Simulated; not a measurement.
# Run report: EuGd₃Mn₈As₈, single-point calculation (part 1 of 2)

System: EuGd₃Mn₈As₈ (20 atoms in the cell).
Method: DFT PBEsol, scalar-relativistic, plane waves, PAW, spin-polarised.

The structure derives from an entry of the Crystallography Open Database. It belongs to a series of runs on one base structure; here: search for the state of the open shells. Figures and captions count atoms from 1; the log counts them from 0 in places.

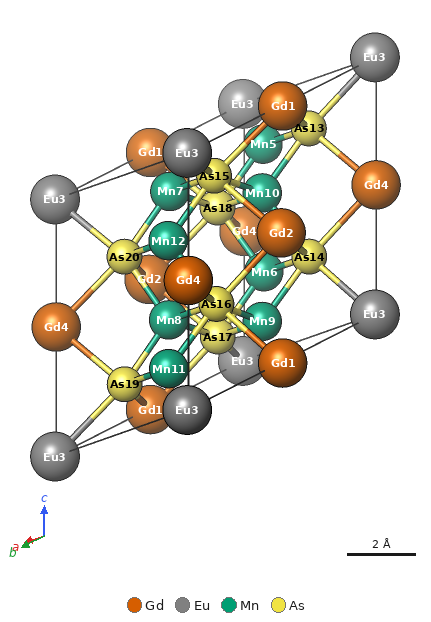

*The structure as given in the input (ball-and-stick view of the cell of the calculation, seen at an oblique angle; atoms are numbered from 1 in the order of the input). An atom can appear more than once, as a periodic image.*

Near neighbours in the periodic cell (some may lie outside the picture): Gd has 6 As at 2.86 to 2.95 Å; Eu has 6 As at 2.88 to 2.98 Å; Mn has 4 As at 2.26 to 2.46 Å; As has 1 Eu at 2.88 to 2.98 Å, 2 Gd at 2.87 to 2.95 Å and 4 Mn at 2.26 to 2.46 Å; As has 3 Gd at 2.86 to 2.95 Å and 4 Mn at 2.29 to 2.43 Å.

Results in brief:

- outcome: converged
- electrons treated: 311
- free energy: −105814.5409 eV
- Fermi energy: 14.667 eV
- gap on the k-point mesh: 0.18 eV
- net moment of the cell: −6.99 μB
- integrated absolute moment: 50.91 μB
- largest force (length of the vector): 1.474 eV/Å
- hardware: 8 threads of Intel Xeon (Sapphire Rapids), 64 GiB of memory available, shared host
- wall time: 14 s (CPU time 78 s)
- peak memory: 0.98 GiB

Notes:

The k-point mesh is coarse (a preliminary or cheap run), so energies and forces are approximate. The electronic state found may not be the lowest one. The program warns: the state was not tested for a lower one. So coarse a mesh can miss the band edges, so the true gap of this method can be much smaller, or zero.

Input:
```yaml
crystal:
  lattice:
    - [0.0, 0.0, 6.7612279117]
    - [-3.9172296788, -6.7848408284, 0.0]
    - [7.8344593574, -1.0e-10, 0.0]
  atoms:
    - { symbol: Gd, position: [0.0002279183, 0.4987296776, -0.0059809035], spin: 7.0 }
    - { symbol: Gd, position: [0.0025068937, 0.5047705894, 0.5029268823], spin: 7.0 }
    - { symbol: Eu, position: [0.0068757178, 1.0023679025, -0.0003035023], spin: 6.0 }
    - { symbol: Gd, position: [0.0019501058, 0.9995328748, 0.5017972112], spin: 7.0 }
    - { symbol: Mn, position: [0.6137634482, 0.1712975485, 0.8346316731], spin: 2.4 }
    - { symbol: Mn, position: [0.6119509467, 0.1684645979, 0.3369871687], spin: 2.4 }
    - { symbol: Mn, position: [0.6119696777, 0.6692793059, 0.8354476463], spin: 2.4 }
    - { symbol: Mn, position: [0.6163362276, 0.6724121445, 0.3378385551], spin: 2.4 }
    - { symbol: Mn, position: [0.3889752618, 0.3333488758, 0.1646960166], spin: 2.4 }
    - { symbol: Mn, position: [0.3898271512, 0.3327349666, 0.6645734089], spin: 2.4 }
    - { symbol: Mn, position: [0.386565772, 0.8335851635, 0.1666352654], spin: 2.4 }
    - { symbol: Mn, position: [0.3872383325, 0.8365897106, 0.6658155206], spin: 2.4 }
    - { symbol: As, position: [0.276365877, 0.1645492928, 0.8323186859] }
    - { symbol: As, position: [0.2699558022, 0.1671458319, 0.3335175576] }
    - { symbol: As, position: [0.2776642075, 0.6688318289, 0.8361748293] }
    - { symbol: As, position: [0.2716067447, 0.6604941782, 0.3332086022] }
    - { symbol: As, position: [0.7283466029, 0.3320071725, 0.1669574461] }
    - { symbol: As, position: [0.7287771006, 0.3327416134, 0.6689990404] }
    - { symbol: As, position: [0.7273912428, 0.8282613221, 0.1654662688] }
    - { symbol: As, position: [0.7292832882, 0.8281091461, 0.6621606595] }
basis:
  ecutwfc: 420
kpoints:
  mp_grid: { grid: [1, 1, 1], shift: [0.0, 0.0, 0.0] }
hamiltonian:
  xc: pbesol
scf:
  occupations: { method: gaussian, width: 0.05 }
output:
  forces: true
  stress: true
  eigenvalues: true
  populations: true
  hubbard: { sites: [{ species: Eu, l: f }, { species: Gd, l: f }] }
magnetization:
  spin_polarized: true
```

Command:
```bash
dft run input.yaml --threads 8 --pin off --max-ram 14336MiB --backend cpu --events-out ev --progress --plain --runs-dir out
```

Log:
```
Warning: where an SCF of this run starts from atoms to list the orders of its open shells, Eu (site 2, from 0) starts with 6.32 μB on its 4f shell, in the place of the 6.00 μB that the deck gives it: an open f shell starts with all that it can hold by Hund's first rule. To start from spheres of the given moment, type scf.initial_density.shell_occupations: []
Gd: projections on atomic orbitals take those of the free atom [Kr 4d10] 4f7 5s2 5p6 5d1 6s2, of charge +0.00 (hamiltonian.pseudopotentials.projection_atoms); the dataset's partial waves leave at most 2.5e-4 of an orbital's norm unspanned inside its sphere
Eu: projections on atomic orbitals take those of the free atom [Kr 4d10] 4f7 5s2 5p6 5d0 6s2, of charge +0.00 (hamiltonian.pseudopotentials.projection_atoms); the dataset's partial waves leave at most 1.0e-3 of an orbital's norm unspanned inside its sphere
Engine: dft, x86_64-unknown-linux-gnu
Pseudopotentials: kind: paw
Pseudopotential: Gd, paw, valence charge 18, recommended cutoff 420 eV (normal), Gd.paw
Pseudopotential: Eu, paw, valence charge 17, recommended cutoff 420 eV (normal), Eu.paw
Pseudopotential: Mn, paw, valence charge 15, recommended cutoff 420 eV (normal), Mn.paw
Pseudopotential: As, paw, valence charge 15, recommended cutoff 420 eV (normal), As.paw
Functional definition: PBEsol
  exchange = pbesol_x
  correlation = pbesol_c
Crystal: 20 atoms, lattice volume = 359.397 Å³
Basis set: ecut = 420 eV, 7061 PW (Γ), exchange–correlation on 96×108×108 points (8 copies of the dense FFT grid, shifted against one another)
Bands: 215, of which v1, the nominal top of the filled ones, is band 156 counted from 1 (155 counted from 0)
Symmetry: 1 space group operations
Space group: P1 (ITA 1), of the structure as read, at distance tolerance 7.1e-5 Å
Magnetic group: BNS 1.1 (UNI 1), of the structure as read, at distance tolerance 7.1e-5 Å
k-points: 1
Non-local potential: Gd, projectors of the file, l = 0: 3, l = 1: 2, l = 2: 2, l = 3: 3
Non-local potential: Eu, projectors of the file, l = 0: 3, l = 1: 2, l = 2: 2, l = 3: 3
Non-local potential: Mn, projectors of the file, l = 0: 3, l = 1: 2, l = 2: 3, l = 3: 1
Non-local potential: As, projectors of the file, l = 0: 2, l = 1: 2, l = 2: 3, l = 3: 1
PAW form: soft (Blöchl's): semilocal exchange-correlation on the pseudo side does not see the compensation charge
PAW frozen core: Gd, regenerated for the run's functional, and the local potential with it (the file was generated under x = pbe(κ = 0.804, μ = 0.2195149727645171), c = pbe(β = 0.06672455060314922))
PAW frozen core: Eu, regenerated for the run's functional, and the local potential with it (the file was generated under x = pbe(κ = 0.804, μ = 0.2195149727645171), c = pbe(β = 0.06672455060314922))
PAW frozen core: Mn, regenerated for the run's functional, and the local potential with it (the file was generated under x = pbe(κ = 0.804, μ = 0.2195149727645171), c = pbe(β = 0.06672455060314922))
PAW frozen core: As, regenerated for the run's functional, and the local potential with it (the file was generated under x = pbe(κ = 0.804, μ = 0.2195149727645171), c = pbe(β = 0.06672455060314922))
PAW one-centre angular grid: Gd, 590 points (default); XC on 64 Gauss nodes
PAW one-centre angular grid: Eu, 590 points (default); XC on 64 Gauss nodes
PAW one-centre angular grid: Mn, 590 points (default); XC on 64 Gauss nodes
PAW one-centre angular grid: As, 590 points (default); XC on 64 Gauss nodes
Initial density: superposition of atomic densities (chi_scale 0.1, normalization cell, long waves kept (reshape's long-wave potential 0.07 eV rms))
Starting moments: Σ|m| = 46.2 μB on 12 of 20 sites
Initial wavefunctions: pseudopotential atomic-orbital guess
Functional: x = pbesol(κ = 0.804, μ = 0.12345679012345678), c = pbesol(β = 0.046)
SCF iter   1: F=—  HF=-105814.004640 eV  |F-HF|=—  |Δ(HF+E_count)|=         —  Δρ=4.20e-2 (↑3.89e-2 ↓4.20e-2)  dr2=4.67e1  dr2_m=1.81e0  M=45.536 μB ∫|m|=46.805 μB  β_m=0.30  ethr=3.10e-3  ⟨swp⟩=5.5  Hψ=1358  notcnv=0  defer=13
Mixer restart at iter 1: flushing history
preconditioner: auto → Kerker (q_TF=auto, 2.663 Å⁻¹)  [metal: Δε(μ)=0.006 eV  Ē_g=9.246 eV  σ=0.050 eV  W_gap=0.07  n_scr=130 (ndim 8)  ℏωp=24.7 eV  f_vac=0.000  D(μ)=66.25/eV (n_scr^D=1170)]
spin=Collinear: Kerker preconditioning applied to the charge; magnetization (m = ρ↑ − ρ↓) channel mixes plain (no charge-response kernel on spin).
SCF iter   2: F=—  HF=-105808.854936 eV  |F-HF|=—  |Δ(HF+E_count)|=    5.15e0  Δρ=2.93e-2 (↑2.93e-2 ↓2.82e-2)  dr2=1.53e1  dr2_m=1.53e0  M=45.786 μB ∫|m|=47.309 μB  β_m=0.42  ethr=3.10e-3  ⟨swp⟩=2.5  Hψ=715  notcnv=0  defer=65
preconditioner: auto → Resta (q_TF=auto, 2.663 Å⁻¹)  ε∞=8.2  [insulator: Δε(μ)=0.066 eV  Ē_g=9.195 eV  σ=0.050 eV  W_gap=0.60  n_scr=130 (ndim 8)  ℏωp=24.7 eV  f_vac=0.000  D(μ)=49.64/eV (n_scr^D=790)  ε∞_Penn≈8.2]
spin=Collinear: Resta preconditioning applied to the charge; magnetization (m = ρ↑ − ρ↓) channel mixes plain (no charge-response kernel on spin).
SCF iter   3: F=—  HF=-105810.942745 eV  |F-HF|=—  |Δ(HF+E_count)|=    2.09e0  Δρ=1.29e-2 (↑1.29e-2 ↓1.21e-2)  dr2=2.77e0  dr2_m=1.77e-1  M=45.742 μB ∫|m|=47.498 μB  β_m=0.51  ethr=3.10e-3  ⟨swp⟩=2.5  Hψ=590  notcnv=0  defer=65
SCF iter   4: F=—  HF=-105812.764837 eV  |F-HF|=—  |Δ(HF+E_count)|=    1.82e0  Δρ=9.24e-3 (↑9.24e-3 ↓9.11e-3)  dr2=9.42e-1  dr2_m=1.44e-1  M=46.644 μB ∫|m|=48.408 μB  β_m=0.76  ethr=8.92e-4  ⟨swp⟩=3.0  Hψ=664  notcnv=0  defer=65
SCF iter   5: F=—  HF=-105813.420156 eV  |F-HF|=—  |Δ(HF+E_count)|=   6.55e-1  Δρ=8.80e-3 (↑8.80e-3 ↓8.20e-3)  dr2=6.70e-1  dr2_m=1.21e-1  M=47.593 μB ∫|m|=49.266 μB  β_m=0.88  ethr=3.03e-4  ⟨swp⟩=3.0  Hψ=814  notcnv=0  defer=65
SCF iter   6: F=—  HF=-105813.730294 eV  |F-HF|=—  |Δ(HF+E_count)|=   3.10e-1  Δρ=1.21e-2 (↑1.21e-2 ↓3.11e-3)  dr2=6.38e-1  dr2_m=9.47e-2  M=48.111 μB ∫|m|=49.787 μB  β_m=0.75  ethr=2.15e-4  ⟨swp⟩=3.5  Hψ=904  notcnv=0  defer=65
SCF iter   7: F=—  HF=-105813.629561 eV  |F-HF|=—  |Δ(HF+E_count)|=   1.01e-1  Δρ=3.48e-3 (↑3.48e-3 ↓1.55e-3)  dr2=4.69e-2  dr2_m=1.15e-2  M=48.236 μB ∫|m|=49.906 μB  β_m=0.72  ethr=2.05e-4  ⟨swp⟩=3.0  Hψ=875  notcnv=0  defer=65
SCF iter   8: F=—  HF=-105813.634745 eV  |F-HF|=—  |Δ(HF+E_count)|=         —  Δρ=1.36e-3 (↑1.36e-3 ↓1.18e-3)  dr2=1.49e-2  dr2_m=2.44e-3  M=48.395 μB ∫|m|=50.039 μB  β_m=0.72  ethr=1.51e-5  ⟨swp⟩=2.5  Hψ=797  notcnv=0  defer=65
Mixer restart at iter 8: flushing history
SCF iter   9: F=—  HF=-105813.634596 eV  |F-HF|=—  |Δ(HF+E_count)|=   1.48e-4  Δρ=1.85e-3 (↑1.85e-3 ↓6.53e-4)  dr2=1.45e-2  dr2_m=1.96e-3  M=48.378 μB ∫|m|=50.043 μB  β_m=0.59  ethr=4.80e-6  ⟨swp⟩=2.5  Hψ=848  notcnv=0  defer=65
SCF iter  10: F=—  HF=-105813.632210 eV  |F-HF|=—  |Δ(HF+E_count)|=   2.39e-3  Δρ=4.34e-4 (↑4.34e-4 ↓3.51e-4)  dr2=9.78e-4  dr2_m=2.87e-4  M=48.373 μB ∫|m|=50.031 μB  β_m=0.71  ethr=4.65e-6  ⟨swp⟩=2.0  Hψ=776  notcnv=0  defer=65
SCF iter  11: F=—  HF=-105813.632823 eV  |F-HF|=—  |Δ(HF+E_count)|=   6.14e-4  Δρ=3.87e-4 (↑3.87e-4 ↓1.38e-4)  dr2=5.82e-4  dr2_m=1.27e-4  M=48.361 μB ∫|m|=50.020 μB  β_m=0.61  ethr=3.14e-7  ⟨swp⟩=2.5  Hψ=767  notcnv=0  defer=65
SCF iter  12: F=—  HF=-105813.632675 eV  |F-HF|=—  |Δ(HF+E_count)|=   1.48e-4  Δρ=1.51e-4 (↑6.80e-5 ↓1.51e-4)  dr2=6.79e-5  dr2_m=2.83e-5  M=48.351 μB ∫|m|=50.012 μB  β_m=0.81  ethr=1.87e-7  ⟨swp⟩=2.0  Hψ=722  notcnv=0  defer=65
SCF iter  13: F=—  HF=-105813.633470 eV  |F-HF|=—  |Δ(HF+E_count)|=   7.95e-4  Δρ=1.78e-4 (↑1.78e-4 ↓7.29e-5)  dr2=1.65e-4  dr2_m=1.93e-5  M=48.337 μB ∫|m|=49.999 μB  β_m=0.81  ethr=2.18e-8  ⟨swp⟩=2.0  Hψ=744  notcnv=0  defer=65
SCF iter  14: F=—  HF=-105813.633456 eV  |F-HF|=—  |Δ(HF+E_count)|=   1.33e-5  Δρ=3.93e-5 (↑3.93e-5 ↓2.30e-5)  dr2=9.37e-6  dr2_m=1.42e-6  M=48.335 μB ∫|m|=49.998 μB  β_m=0.89  ethr=2.18e-8  ⟨swp⟩=2.0  Hψ=726  notcnv=0  defer=65
SCF iter  15: F=—  HF=-105841.075118 eV  |F-HF|=—  |Δ(HF+E_count)|=         —  Δρ=3.18e-1 (↑3.18e-1 ↓3.09e-1)  dr2=2.69e-1  dr2_m=3.24e2  M=34.999 μB ∫|m|=49.953 μB  β_m=1.00  ethr=3.01e-9  ⟨swp⟩=2.0  Hψ=742  notcnv=0  defer=65
Mixer restart at iter 15: flushing history
SCF iter  16: F=—  HF=-105814.519259 eV  |F-HF|=—  |Δ(HF+E_count)|=    2.66e1  Δρ=2.14e-2 (↑3.95e-3 ↓2.14e-2)  dr2=1.03e0  dr2_m=5.03e-1  M=35.000 μB ∫|m|=50.595 μB  β_m=0.89  ethr=1.61e-5  ⟨swp⟩=4.5  Hψ=1472  notcnv=0  defer=65
SCF iter  17: F=—  HF=-105815.386160 eV  |F-HF|=—  |Δ(HF+E_count)|=   8.67e-1  Δρ=1.94e-2 (↑3.01e-3 ↓1.94e-2)  dr2=1.36e0  dr2_m=2.92e-1  M=35.000 μB ∫|m|=50.094 μB  β_m=0.67  ethr=1.61e-5  ⟨swp⟩=7.0  Hψ=1180  notcnv=0  defer=67
SCF iter  18: F=—  HF=-105814.042257 eV  |F-HF|=—  |Δ(HF+E_count)|=    1.34e0  Δρ=1.82e-3 (↑1.06e-3 ↓1.82e-3)  dr2=1.99e-2  dr2_m=2.95e-3  M=35.000 μB ∫|m|=50.377 μB  β_m=0.64  ethr=1.61e-5  ⟨swp⟩=3.5  Hψ=1043  notcnv=0  defer=68
SCF iter  19: F=—  HF=-105814.035892 eV  |F-HF|=—  |Δ(HF+E_count)|=   6.36e-3  Δρ=1.00e-3 (↑5.02e-4 ↓1.00e-3)  dr2=1.90e-3  dr2_m=1.48e-3  M=35.000 μB ∫|m|=50.401 μB  β_m=0.82  ethr=6.40e-6  ⟨swp⟩=2.5  Hψ=721  notcnv=0  defer=68
SCF iter  20: F=—  HF=-105814.037683 eV  |F-HF|=—  |Δ(HF+E_count)|=   1.79e-3  Δρ=7.75e-4 (↑7.75e-4 ↓4.17e-4)  dr2=4.13e-3  dr2_m=2.02e-4  M=35.000 μB ∫|m|=50.410 μB  β_m=0.64  ethr=6.12e-7  ⟨swp⟩=2.5  Hψ=817  notcnv=0  defer=68
SCF iter  21: F=—  HF=-105814.036736 eV  |F-HF|=—  |Δ(HF+E_count)|=   9.47e-4  Δρ=2.28e-4 (↑1.01e-4 ↓2.28e-4)  dr2=2.62e-4  dr2_m=4.21e-5  M=35.000 μB ∫|m|=50.403 μB  β_m=0.82  ethr=6.12e-7  ⟨swp⟩=2.0  Hψ=788  notcnv=0  defer=68
SCF iter  22: F=—  HF=-105814.036994 eV  |F-HF|=—  |Δ(HF+E_count)|=   2.58e-4  Δρ=1.11e-4 (↑1.07e-4 ↓1.11e-4)  dr2=1.22e-4  dr2_m=1.40e-5  M=35.000 μB ∫|m|=50.402 μB  β_m=0.75  ethr=8.44e-8  ⟨swp⟩=2.5  Hψ=738  notcnv=0  defer=68
SCF iter  23: F=—  HF=-105814.037029 eV  |F-HF|=—  |Δ(HF+E_count)|=   3.47e-5  Δρ=7.14e-5 (↑7.14e-5 ↓4.99e-5)  dr2=4.67e-5  dr2_m=3.05e-6  M=35.000 μB ∫|m|=50.402 μB  β_m=0.73  ethr=3.91e-8  ⟨swp⟩=2.0  Hψ=718  notcnv=0  defer=68
SCF iter  24: F=—  HF=-105814.037031 eV  |F-HF|=—  |Δ(HF+E_count)|=   2.64e-6  Δρ=3.35e-5 (↑3.29e-5 ↓3.35e-5)  dr2=1.31e-5  dr2_m=1.27e-6  M=35.000 μB ∫|m|=50.401 μB  β_m=0.65  ethr=1.50e-8  ⟨swp⟩=2.0  Hψ=718  notcnv=0  defer=68
SCF iter  25: F=—  HF=-105814.037033 eV  |F-HF|=—  |Δ(HF+E_count)|=   1.29e-6  Δρ=1.67e-5 (↑1.63e-5 ↓1.67e-5)  dr2=4.31e-6  dr2_m=2.09e-7  M=35.000 μB ∫|m|=50.401 μB  β_m=0.63  ethr=4.22e-9  ⟨swp⟩=2.0  Hψ=718  notcnv=0  defer=68
SCF iter  26: F=—  HF=-105845.976063 eV  |F-HF|=—  |Δ(HF+E_count)|=         —  Δρ=2.49e-1 (↑2.49e-1 ↓2.35e-1)  dr2=8.90e-1  dr2_m=1.93e2  M=-1.169 μB ∫|m|=43.346 μB  β_m=1.00  ethr=1.39e-9  ⟨swp⟩=2.0  Hψ=683  notcnv=0  defer=68
Mixer restart at iter 26: flushing history
SCF iter  27: F=—  HF=-105816.302392 eV  |F-HF|=—  |Δ(HF+E_count)|=    2.97e1  Δρ=7.41e-2 (↑3.53e-2 ↓7.41e-2)  dr2=4.87e0  dr2_m=9.56e0  M=-6.575 μB ∫|m|=49.954 μB  β_m=0.63  ethr=1.61e-5  ⟨swp⟩=5.0  Hψ=1513  notcnv=0  defer=69
SCF iter  28: F=—  HF=-105814.820421 eV  |F-HF|=—  |Δ(HF+E_count)|=    1.48e0  Δρ=3.09e-2 (↑3.09e-2 ↓8.76e-3)  dr2=3.18e0  dr2_m=9.05e-1  M=-6.713 μB ∫|m|=50.040 μB  β_m=0.66  ethr=1.61e-5  ⟨swp⟩=4.5  Hψ=1286  notcnv=0  defer=65
SCF iter  29: F=—  HF=-105814.954902 eV  |F-HF|=—  |Δ(HF+E_count)|=   1.34e-1  Δρ=2.59e-2 (↑5.34e-3 ↓2.59e-2)  dr2=1.45e0  dr2_m=7.13e-1  M=-6.873 μB ∫|m|=50.765 μB  β_m=0.65  ethr=1.61e-5  ⟨swp⟩=4.5  Hψ=1124  notcnv=0  defer=69
SCF iter  30: F=—  HF=-105814.538019 eV  |F-HF|=—  |Δ(HF+E_count)|=   4.17e-1  Δρ=1.52e-3 (↑1.02e-3 ↓1.52e-3)  dr2=2.11e-2  dr2_m=2.23e-3  M=-6.969 μB ∫|m|=50.889 μB  β_m=0.64  ethr=1.61e-5  ⟨swp⟩=3.0  Hψ=968  notcnv=0  defer=69
SCF iter  31: F=—  HF=-105814.540760 eV  |F-HF|=—  |Δ(HF+E_count)|=   2.74e-3  Δρ=6.15e-4 (↑4.89e-4 ↓6.15e-4)  dr2=3.85e-3  dr2_m=4.47e-4  M=-6.974 μB ∫|m|=50.902 μB  β_m=0.71  ethr=6.77e-6  ⟨swp⟩=2.5  Hψ=728  notcnv=0  defer=69
SCF iter  32: F=—  HF=-105814.540739 eV  |F-HF|=—  |Δ(HF+E_count)|=   2.09e-5  Δρ=3.11e-4 (↑1.60e-4 ↓3.11e-4)  dr2=7.86e-4  dr2_m=4.40e-5  M=-6.984 μB ∫|m|=50.919 μB  β_m=0.71  ethr=1.24e-6  ⟨swp⟩=2.0  Hψ=778  notcnv=0  defer=69
SCF iter  33: F=—  HF=-105814.540932 eV  |F-HF|=—  |Δ(HF+E_count)|=   1.93e-4  Δρ=2.04e-4 (↑1.14e-4 ↓2.04e-4)  dr2=3.59e-4  dr2_m=1.39e-5  M=-6.985 μB ∫|m|=50.919 μB  β_m=0.69  ethr=2.53e-7  ⟨swp⟩=2.0  Hψ=722  notcnv=0  defer=69
SCF iter  34: F=—  HF=-105814.540947 eV  |F-HF|=—  |Δ(HF+E_count)|=   1.50e-5  Δρ=1.15e-4 (↑3.84e-5 ↓1.15e-4)  dr2=8.47e-5  dr2_m=6.92e-6  M=-6.985 μB ∫|m|=50.918 μB  β_m=0.65  ethr=1.16e-7  ⟨swp⟩=2.0  Hψ=723  notcnv=0  defer=69
SCF iter  35: F=—  HF=-105814.540938 eV  |F-HF|=—  |Δ(HF+E_count)|=   9.73e-6  Δρ=2.98e-5 (↑2.28e-5 ↓2.98e-5)  dr2=8.09e-6  dr2_m=4.38e-7  M=-6.985 μB ∫|m|=50.918 μB  β_m=0.67  ethr=2.72e-8  ⟨swp⟩=2.0  Hψ=709  notcnv=0  defer=69
SCF iter  36: F=—  HF=-105814.540938 eV  |F-HF|=—  |Δ(HF+E_count)|=   7.74e-7  Δρ=2.25e-5 (↑1.72e-5 ↓2.25e-5)  dr2=4.57e-6  dr2_m=1.55e-7  M=-6.985 μB ∫|m|=50.919 μB  β_m=0.75  ethr=2.60e-9  ⟨swp⟩=2.0  Hψ=741  notcnv=0  defer=69
SCF iter  37: F=—  HF=-105814.540940 eV  |F-HF|=—  |Δ(HF+E_count)|=   1.76e-6  Δρ=1.36e-5 (↑5.49e-6 ↓1.36e-5)  dr2=1.11e-6  dr2_m=9.13e-8  M=-6.985 μB ∫|m|=50.919 μB  β_m=0.65  ethr=1.47e-9  ⟨swp⟩=2.0  Hψ=728  notcnv=0  defer=69
SCF iter  38: F=—  HF=-105814.540940 eV  |F-HF|=—  |Δ(HF+E_count)|=   2.21e-7  Δρ=4.70e-6 (↑3.19e-6 ↓4.70e-6)  dr2=1.74e-7  dr2_m=1.16e-8  M=-6.985 μB ∫|m|=50.919 μB  β_m=0.73  ethr=3.58e-10  ⟨swp⟩=2.0  Hψ=716  notcnv=0  defer=69
SCF iter  39: F=—  HF=-105814.540940 eV  |F-HF|=—  |Δ(HF+E_count)|=   8.00e-8  Δρ=3.22e-6 (↑1.93e-6 ↓3.22e-6)  dr2=6.71e-8  dr2_m=8.27e-9  M=-6.985 μB ∫|m|=50.919 μB  β_m=0.67  ethr=5.60e-11  ⟨swp⟩=2.0  Hψ=716  notcnv=0  defer=69
SCF iter  40: F=—  HF=-105814.540940 eV  |F-HF|=—  |Δ(HF+E_count)|=   5.47e-9  Δρ=1.76e-6 (↑7.34e-7 ↓1.76e-6)  dr2=2.51e-8  dr2_m=1.82e-9  M=-6.985 μB ∫|m|=50.919 μB  β_m=0.72  ethr=2.16e-11  ⟨swp⟩=2.0  Hψ=681  notcnv=0  defer=69
```
